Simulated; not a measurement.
# Al: normal modes and further scans, part 2 of 2

Aim: for Al, get the zone-centre phonons and trace the energy along mode 4.

DFT PBE+D3(BJ), scalar-relativistic, plane waves, PAW. The steps go on from the part before.

### 13 Point x = 0.075 Å

The input, input.yaml:

```yaml
crystal:
  lattice:
    - [0.0, -1.9913628294, -1.9913628294]
    - [-1.9913628294, 0.0, -1.9913628294]
    - [1.9913628294, 1.9913628294, -3.9827256588]
  atoms:
    - { symbol: Al, position: [0.5153757122, 0.5153757122, 0.5] }
    - { symbol: Al, position: [-0.0153757122, -0.0153757122, 0.0] }
basis:
  ecutwfc: 420
kpoints:
  mp_grid: { grid: [24, 24, 24] }
hamiltonian:
  xc: pbe
  dispersion: d3bj
scf:
  occupations: { method: gaussian, width: 0.15 }
output:
  forces: true
  stress: true
  eigenvalues: true
```

On the command line:

```console
> dft run input.yaml --threads 2 --pin off --max-ram 5120MiB --backend cpu --events-out ev --progress --plain --runs-dir out
```

Log (excerpt; [...] marks lines left out):

```text
[...]
SCF converged after 6 iterations
Free energy (F): -1075.684165 eV
[...]
E sigma→0 (E₀):  -1075.679385 eV
Entropy (-TS):   -0.009560 eV (-4.780 meV/atom)
Fermi energy:    8.417478 eV
[...]
--- Forces (eV/Å), atoms counted from 1 ---
  atom   1  Al     0.07282626     0.07282626     0.13476544
  atom   2  Al    -0.07282626    -0.07282626    -0.13476544
[...]
--- Stress (GPa, compression-positive) ---
        0.356583       0.423030      -0.158099
        0.423030       0.356583      -0.158099
       -0.158099      -0.158099      -0.092287
  P = ⅓ Tr σ = 0.2070 GPa (2.070 kbar)
--- Band table (eV; the first three rows and the last of 3614) ---
  k-point 0: bands = ["-3.0255", "3.6417", "3.9680", "19.9892", "20.0153", "20.2064", "20.2850"]
[...]
```

It took 40 s on 2 threads of Intel Xeon at 2.70GHz, shared host; peak memory 1.2 GiB.

### 14 At x = 0.263 Å

input.yaml, as its differences from that of step 13:

```diff
@@ -6,4 +6,4 @@
   atoms:
-    - { symbol: Al, position: [0.5153757122, 0.5153757122, 0.5] }
-    - { symbol: Al, position: [-0.0153757122, -0.0153757122, 0.0] }
+    - { symbol: Al, position: [0.5538149928, 0.5538149928, 0.5] }
+    - { symbol: Al, position: [-0.0538149928, -0.0538149928, 0.0] }
 basis:
@@ -21 +21,5 @@
   eigenvalues: true
+  write_density: true
+  write_potential: true
+  elf: true
+  volumetric_format: npy
```

On the command line:

```console
> dft run input.yaml --threads 2 --pin off --max-ram 5120MiB --backend cpu --events-out ev --progress --plain --runs-dir out
```

Log (excerpt; [...] marks lines left out):

```text
[...]
SCF converged after 6 iterations
Free energy (F): -1075.551591 eV
[...]
E sigma→0 (E₀):  -1075.546938 eV
Entropy (-TS):   -0.009306 eV (-4.653 meV/atom)
Fermi energy:    8.392845 eV
[...]
--- Forces (eV/Å), atoms counted from 1 ---
  atom   1  Al     0.35302161     0.35302161     0.26934545
  atom   2  Al    -0.35302161    -0.35302161    -0.26934545
[...]
--- Stress (GPa, compression-positive) ---
        4.299755       3.898305      -1.063737
        3.898305       4.299755      -1.063737
       -1.063737      -1.063737      -0.619677
  P = ⅓ Tr σ = 2.6599 GPa (26.599 kbar)
--- Band table (eV; the first three rows and the last of 3614) ---
  k-point 0: bands = ["-3.0298", "3.6140", "3.9699", "19.6612", "19.9765", "20.1693", "20.2699"]
[...]
```

It took 55 s on 2 threads of Intel Xeon at 2.70GHz, shared host; peak memory 1.2 GiB.

Axes a, b and c in the maps are those of this run's conventional cell (a, b, c = 4.878, 2.816, 4.878 Å).

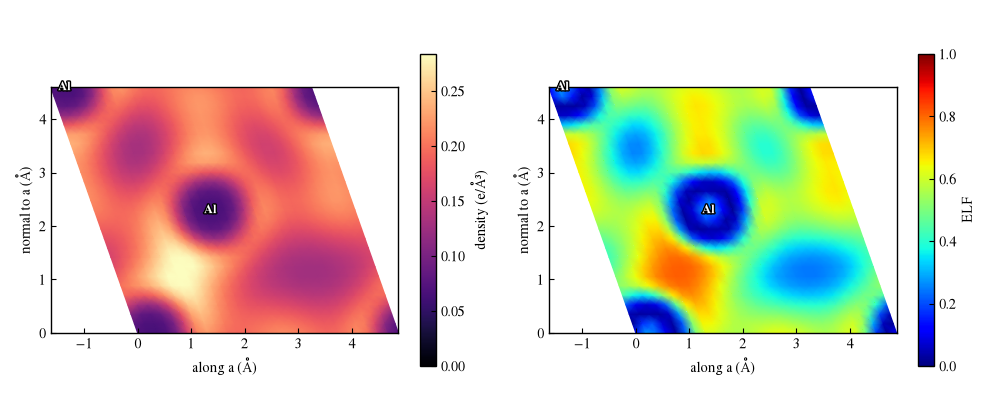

Density (left) and ELF (right) in a lattice plane of the grid's cell (edges 4.88 and 4.88 Å, at 0.000 of the third edge), which holds Al. Only atoms in the plane are labelled. Both are smooth fields of the valence electrons: close to the nuclei they are not physical.

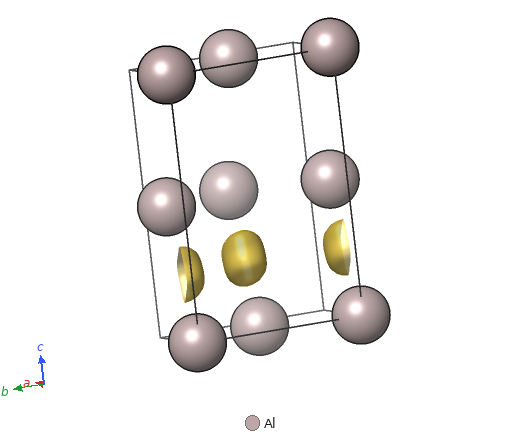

Surface of ELF = 0.75, drawn in one cell.

Outside the cores ELF peaks at 0.81 on the Al–Al line, 1.2 Å from Al.

### 15 x = 0.188 Å

The input, input.yaml:

```yaml
crystal:
  lattice:
    - [0.0, -1.9913628294, -1.9913628294]
    - [-1.9913628294, 0.0, -1.9913628294]
    - [1.9913628294, 1.9913628294, -3.9827256588]
  atoms:
    - { symbol: Al, position: [0.5384392805, 0.5384392805, 0.5] }
    - { symbol: Al, position: [-0.0384392805, -0.0384392805, 0.0] }
basis:
  ecutwfc: 420
kpoints:
  mp_grid: { grid: [24, 24, 24] }
hamiltonian:
  xc: pbe
  dispersion: d3bj
scf:
  occupations: { method: gaussian, width: 0.15 }
output:
  forces: true
  stress: true
  eigenvalues: true
```

On the command line:

```console
> dft run input.yaml --threads 2 --pin off --max-ram 5120MiB --backend cpu --events-out ev --progress --plain --runs-dir out
```

Log (excerpt; [...] marks lines left out):

```text
Warning: RAYON_NUM_THREADS=2 ignored (pool sized by the plan → 2); use --threads N
[...]
[... 3 set-up lines as earlier in the session ...]
[...]
Crystal: 2 atoms, lattice volume = 31.587 Å³
Basis set: ecut = 420 eV, 633 PW (Γ), exchange–correlation on 40×40×72 points (8 copies of the dense FFT grid, shifted against one another)
Bands: 7, of which v1, the nominal top of the filled ones, is band 3 counted from 1 (2 counted from 0)
[... 2 set-up lines as earlier in the session ...]
k-points: 3614 of 13824
[...]
SCF iter   1: F=—  HF=-1075.619627 eV  |F-HF|=—  |Δ(HF+E_count)|=         —  Δρ=8.90e-4  dr2=1.40e-4  ethr=1.77e-3  ⟨swp⟩=5.1  Hψ=202751  notcnv=0
[...]
SCF iter   6: F=-1075.619750 eV  HF=-1075.619750 eV  |F-HF|=3.52e-10  |Δ(HF+E_count)|=  2.89e-10  Δρ=1.08e-6  dr2=7.99e-10  ethr=6.94e-11  ⟨swp⟩=2.3  Hψ=79037  notcnv=0
[...]
SCF converged after 6 iterations
Free energy (F): -1075.619750 eV
[...]
E sigma→0 (E₀):  -1075.615028 eV
Entropy (-TS):   -0.009442 eV (-4.721 meV/atom)
Fermi energy:    8.406353 eV
[...]
--- Forces (eV/Å), atoms counted from 1 ---
  atom   1  Al     0.21643207     0.21643207     0.26682367
  atom   2  Al    -0.21643207    -0.21643207    -0.26682367
[...]
--- Stress (GPa, compression-positive) ---
        2.306392       2.124067      -0.580014
        2.124067       2.306392      -0.580014
       -0.580014      -0.580014      -0.371005
  P = ⅓ Tr σ = 1.4139 GPa (14.139 kbar)
--- Band table (eV; the first three rows and the last of 3614) ---
  k-point 0: bands = ["-3.0276", "3.6279", "3.9689", "19.8894", "19.9818", "20.1393", "20.2239"]
[...]
```

It took 45 s on 2 threads of Intel Xeon at 2.70GHz, shared host; peak memory 1.2 GiB.

### 16 Changed: symmetry.detect false

input.yaml, as its differences from that of step 15:

```diff
@@ -8,2 +8,3 @@
     - { symbol: Al, position: [-0.0384392805, -0.0384392805, 0.0] }
+  symmetry: { detect: false }
 basis:
@@ -19,3 +20,3 @@
   forces: true
+  eigenvalues: true
   stress: true
-  eigenvalues: true
```

On the command line:

```console
> dft run input.yaml --threads 2 --pin off --max-ram 5120MiB --backend cpu --events-out ev --progress --plain --runs-dir out
```

Log (excerpt; [...] marks lines left out):

```text
Warning: RAYON_NUM_THREADS=2 ignored (pool sized by the plan → 2); use --threads N
[...]
[... 3 set-up lines as earlier in the session ...]
[...]
Crystal: 2 atoms, lattice volume = 31.587 Å³
Basis set: ecut = 420 eV, 633 PW (Γ), exchange–correlation on 40×40×72 points (8 copies of the dense FFT grid, shifted against one another)
Bands: 7, of which v1, the nominal top of the filled ones, is band 3 counted from 1 (2 counted from 0)
Symmetry: 1 space group operations
k-points: 6916 of 13824 (time reversal used)
[...]
SCF iter   1: F=—  HF=-1075.619627 eV  |F-HF|=—  |Δ(HF+E_count)|=         —  Δρ=8.90e-4  dr2=1.40e-4  ethr=1.77e-3  ⟨swp⟩=5.1  Hψ=386988  notcnv=0
[...]
SCF iter   6: F=-1075.619750 eV  HF=-1075.619750 eV  |F-HF|=2.85e-10  |Δ(HF+E_count)|=  3.80e-10  Δρ=1.05e-6  dr2=7.11e-10  ethr=6.39e-11  ⟨swp⟩=2.3  Hψ=150251  notcnv=0
[...]
SCF converged after 6 iterations
Free energy (F): -1075.619750 eV
[...]
E sigma→0 (E₀):  -1075.615028 eV
Entropy (-TS):   -0.009442 eV (-4.721 meV/atom)
Fermi energy:    8.406353 eV
[...]
--- Forces (eV/Å), atoms counted from 1 ---
  atom   1  Al     0.21643103     0.21643103     0.26682463
  atom   2  Al    -0.21643103    -0.21643103    -0.26682463
[...]
--- Stress (GPa, compression-positive) ---
        2.306392       2.124066      -0.580015
        2.124066       2.306392      -0.580016
       -0.580015      -0.580016      -0.371005
  P = ⅓ Tr σ = 1.4139 GPa (14.139 kbar)
--- Band table (eV; the first three rows and the last of 6916) ---
  k-point 0: bands = ["-3.0276", "3.6279", "3.9689", "19.8894", "19.9818", "20.1393", "20.2239"]
[...]
```

It took 88 s on 2 threads of Intel Xeon at 2.70GHz, shared host; peak memory 2.7 GiB.

| run | ending | energy change | pressure (GPa) | gap (eV) | force (eV/Å) | cycles | time |
| --- | --- | --- | --- | --- | --- | --- | --- |
| step 15 | converged | 0 | 1.4 | 0.00 | 0.41 | 6 | 45 s |
| variant | converged | 0.0 meV/atom | 1.4 | 0.00 | 0.41 | 6 | 88 s |

Energy and cycle count are those of the reference, so the change (use of symmetry) left the result and the number of cycles as they were. Cost: 88 s against 45 s.

### 17 Point x = 0.113 Å

input.yaml, as its differences from that of step 15:

```diff
@@ -6,4 +6,4 @@
   atoms:
-    - { symbol: Al, position: [0.5384392805, 0.5384392805, 0.5] }
-    - { symbol: Al, position: [-0.0384392805, -0.0384392805, 0.0] }
+    - { symbol: Al, position: [0.5230635683, 0.5230635683, 0.5] }
+    - { symbol: Al, position: [-0.0230635683, -0.0230635683, 0.0] }
 basis:
```

On the command line:

```console
> dft run input.yaml --threads 2 --pin off --max-ram 5120MiB --backend cpu --events-out ev --progress --plain --runs-dir out
```

Log (excerpt; [...] marks lines left out):

```text
[...]
SCF converged after 6 iterations
Free energy (F): -1075.668409 eV
[...]
E sigma→0 (E₀):  -1075.663637 eV
Entropy (-TS):   -0.009543 eV (-4.772 meV/atom)
Fermi energy:    8.414815 eV
[...]
--- Forces (eV/Å), atoms counted from 1 ---
  atom   1  Al     0.11427086     0.11427086     0.19186512
  atom   2  Al    -0.11427086    -0.11427086    -0.19186512
[...]
--- Stress (GPa, compression-positive) ---
        0.837177       0.842368      -0.257944
        0.842368       0.837177      -0.257944
       -0.257944      -0.257944      -0.161379
  P = ⅓ Tr σ = 0.5043 GPa (5.043 kbar)
--- Band table (eV; the first three rows and the last of 3614) ---
  k-point 0: bands = ["-3.0260", "3.6382", "3.9682", "19.9872", "20.0455", "20.1122", "20.2690"]
[...]
```

It took 50 s on 2 threads of Intel Xeon at 2.70GHz, shared host; peak memory 1.2 GiB.

### 18 Changed: occupations.method cold, occupations.width 0.1

input.yaml, as its differences from that of step 17:

```diff
@@ -16,6 +16,6 @@
 scf:
-  occupations: { method: gaussian, width: 0.15 }
+  occupations: { method: cold, width: 0.1 }
 output:
   forces: true
+  eigenvalues: true
   stress: true
-  eigenvalues: true
```

On the command line:

```console
> dft run input.yaml --threads 2 --pin off --max-ram 5120MiB --backend cpu --events-out ev --progress --plain --runs-dir out
```

Log (excerpt; [...] marks lines left out):

```text
Warning: RAYON_NUM_THREADS=2 ignored (pool sized by the plan → 2); use --threads N
[...]
[... 3 set-up lines as earlier in the session ...]
[...]
Crystal: 2 atoms, lattice volume = 31.587 Å³
Basis set: ecut = 420 eV, 633 PW (Γ), exchange–correlation on 40×40×72 points (8 copies of the dense FFT grid, shifted against one another)
Bands: 7, of which v1, the nominal top of the filled ones, is band 3 counted from 1 (2 counted from 0)
[... 2 set-up lines as earlier in the session ...]
k-points: 3614 of 13824
[...]
SCF iter   1: F=—  HF=-1075.663509 eV  |F-HF|=—  |Δ(HF+E_count)|=         —  Δρ=7.06e-4  dr2=7.33e-5  ethr=1.77e-3  ⟨swp⟩=5.1  Hψ=204127  notcnv=0  defer=2
[...]
SCF iter   4: F=-1075.663600 eV  HF=-1075.663600 eV  |F-HF|=1.40e-8  |Δ(HF+E_count)|=   8.06e-8  S|Δr|=    0.00e0  Δρ=6.21e-6  dr2=2.81e-8  ethr=1.67e-9  ⟨swp⟩=5.0  Hψ=106762  notcnv=0
[...]
SCF converged after 4 iterations
Stability not checked: this state was not tested for a lower state beside it, because cold or Methfessel-Paxton smearing, or corrected tetrahedra, fill the levels in a way that the test cannot read (fill_not_monotonic; see scf.lower_state_search)
Free energy (F): -1075.663600 eV
[...]
E sigma→0 (E₀):  -1075.663531 eV
Entropy (-TS):   -0.000206 eV (-0.103 meV/atom)
Fermi energy:    8.416078 eV
[...]
--- Forces (eV/Å), atoms counted from 1 ---
  atom   1  Al     0.11366586     0.11366586     0.19224918
  atom   2  Al    -0.11366586    -0.11366586    -0.19224918
[...]
--- Stress (GPa, compression-positive) ---
        0.791209       0.920511      -0.313548
        0.920511       0.791209      -0.313548
       -0.313549      -0.313549      -0.179623
  P = ⅓ Tr σ = 0.4676 GPa (4.676 kbar)
--- Band table (eV; the first three rows and the last of 3614) ---
  k-point 0: bands = ["-3.0260", "3.6381", "3.9683", "19.9872", "20.0456", "20.1121", "20.2689"]
[...]
```

Wall time 29 s (2 threads of Intel Xeon at 2.70GHz, shared host); peak memory 1.2 GiB.

| run | ending | energy change | pressure (GPa) | gap (eV) | force (eV/Å) | cycles | time |
| --- | --- | --- | --- | --- | --- | --- | --- |
| step 17 | converged | 0 | 0.5 | 0.00 | 0.25 | 6 | 50 s |
| variant | converged | +0.1 meV/atom (σ→0) | 0.5 | 0.00 | 0.25 | 4 | 29 s |

Changing the smearing leaves the energy as it was (+0.1 meV/atom). Cost: 4 SCF cycles against 6, 29 s against 50 s.

### 19 Point x = 0.037 Å

input.yaml, as its differences from that of step 17:

```diff
@@ -6,4 +6,4 @@
   atoms:
-    - { symbol: Al, position: [0.5230635683, 0.5230635683, 0.5] }
-    - { symbol: Al, position: [-0.0230635683, -0.0230635683, 0.0] }
+    - { symbol: Al, position: [0.5076878561, 0.5076878561, 0.5] }
+    - { symbol: Al, position: [-0.0076878561, -0.0076878561, 0.0] }
 basis:
```

On the command line:

```console
> dft run input.yaml --threads 2 --pin off --max-ram 5120MiB --backend cpu --events-out ev --progress --plain --runs-dir out
```

Log (excerpt; [...] marks lines left out):

```text
Warning: RAYON_NUM_THREADS=2 ignored (pool sized by the plan → 2); use --threads N
[...]
[... 3 set-up lines as earlier in the session ...]
[...]
Crystal: 2 atoms, lattice volume = 31.587 Å³
Basis set: ecut = 420 eV, 633 PW (Γ), exchange–correlation on 40×40×72 points (8 copies of the dense FFT grid, shifted against one another)
Bands: 7, of which v1, the nominal top of the filled ones, is band 3 counted from 1 (2 counted from 0)
[... 2 set-up lines as earlier in the session ...]
k-points: 3614 of 13824
[...]
SCF iter   1: F=—  HF=-1075.693652 eV  |F-HF|=—  |Δ(HF+E_count)|=         —  Δρ=5.60e-4  dr2=3.69e-5  ethr=1.77e-3  ⟨swp⟩=5.0  Hψ=199711  notcnv=0
[...]
SCF iter   6: F=-1075.693748 eV  HF=-1075.693748 eV  |F-HF|=7.05e-12  |Δ(HF+E_count)|=  8.89e-10  Δρ=2.10e-7  dr2=1.53e-11  ethr=5.09e-11  ⟨swp⟩=1.7  Hψ=77589  notcnv=0
[...]
SCF converged after 6 iterations
Free energy (F): -1075.693748 eV
[...]
E sigma→0 (E₀):  -1075.688969 eV
Entropy (-TS):   -0.009558 eV (-4.779 meV/atom)
Fermi energy:    8.419144 eV
[...]
--- Forces (eV/Å), atoms counted from 1 ---
  atom   1  Al     0.03541177     0.03541177     0.06945786
  atom   2  Al    -0.03541177    -0.03541177    -0.06945786
[...]
--- Stress (GPa, compression-positive) ---
        0.063351       0.166003      -0.098912
        0.166003       0.063351      -0.098912
       -0.098912      -0.098912      -0.049688
  P = ⅓ Tr σ = 0.0257 GPa (0.257 kbar)
--- Band table (eV; the first three rows and the last of 3614) ---
  k-point 0: bands = ["-3.0251", "3.6438", "3.9679", "19.9905", "19.9970", "20.2736", "20.2951"]
[...]
```

It took 44 s on 2 threads of Intel Xeon at 2.70GHz, shared host; peak memory 1.2 GiB.

### 20 Results of the scan

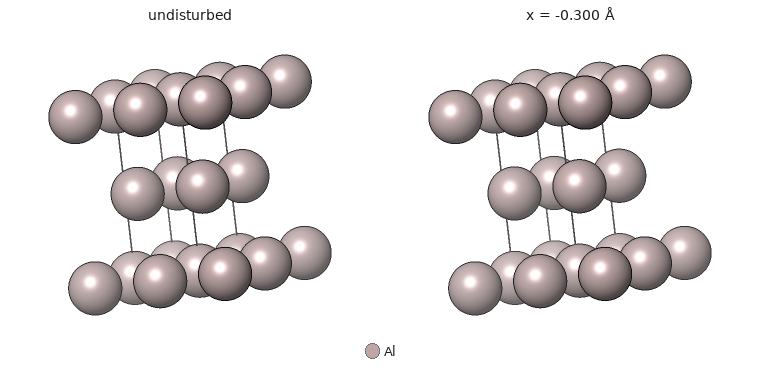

The undisturbed cell and the costliest point of the scan, at one scale, with neighbouring cells.

Collected from the runs (energy zero: the undisturbed cell):

| x (Å) | ΔE (meV/cell) | force along the mode (eV/Å) | pressure (GPa) |
| --- | --- | --- | --- |
| -0.300 | 185.1 | 1.100 | 3.4 |
| -0.150 | 50.2 | 0.651 | 0.9 |
| 0.000 | 0.0 | 0.000 | 0.0 |
| 0.037 | 3.2 | -0.171 | 0.0 |
| 0.075 | 12.8 | -0.339 | 0.2 |
| 0.113 | 28.6 | -0.500 | 0.5 |
| 0.188 | 77.2 | -0.789 | 1.4 |
| 0.225 | 109.2 | -0.912 | 2.0 |
| 0.263 | 145.4 | -1.016 | 2.7 |

Not run, since symmetry makes them alike: 0.300 repeats -0.300, -0.225 repeats 0.225, 0.150 repeats -0.150, -0.075 repeats 0.075. Energy, pressure and gap are the same there.

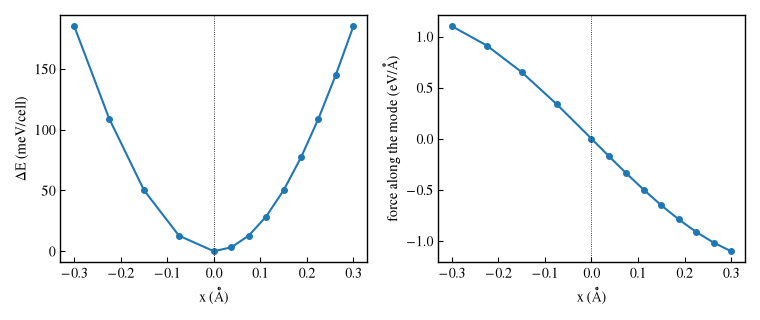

ΔE and force along the mode along the scan; points alike by symmetry are filled in.

### 21 What came out

What follows sums up all 2 parts.

```
                                                                          quantity                 value
                                                                             modes  6 from 0 to 347 cm⁻¹
                              harmonic wavenumber of the mode (frozen normal mode)              152 cm⁻¹
           the same from the force at an amplitude of 0.037 Å (frozen normal mode)              152 cm⁻¹
       step 3, run with ecutwfc 44.1 Ry, scf.algorithm direct_min (against step 2)         -0.5 meV/atom
                 step 7, run with method left out, width left out (against step 6)               refused
                                      step 10, run with xc_grid 2 (against step 9)          0.0 meV/atom
                      step 12, run with scf.algorithm direct_min (against step 11)          0.0 meV/atom
                         step 16, run with symmetry.detect false (against step 15)          0.0 meV/atom
step 18, run with occupations.method cold, occupations.width 0.1 (against step 17)         +0.1 meV/atom
```

Normal modes: the cell is stable against its own zone-centre modes, which says nothing of other wave vectors. Frozen normal mode: the force at the smallest amplitude gives 152 cm⁻¹ against 152 cm⁻¹ from the phonon run, so the curve is close to a parabola there. No sampled point lies below the undisturbed cell.
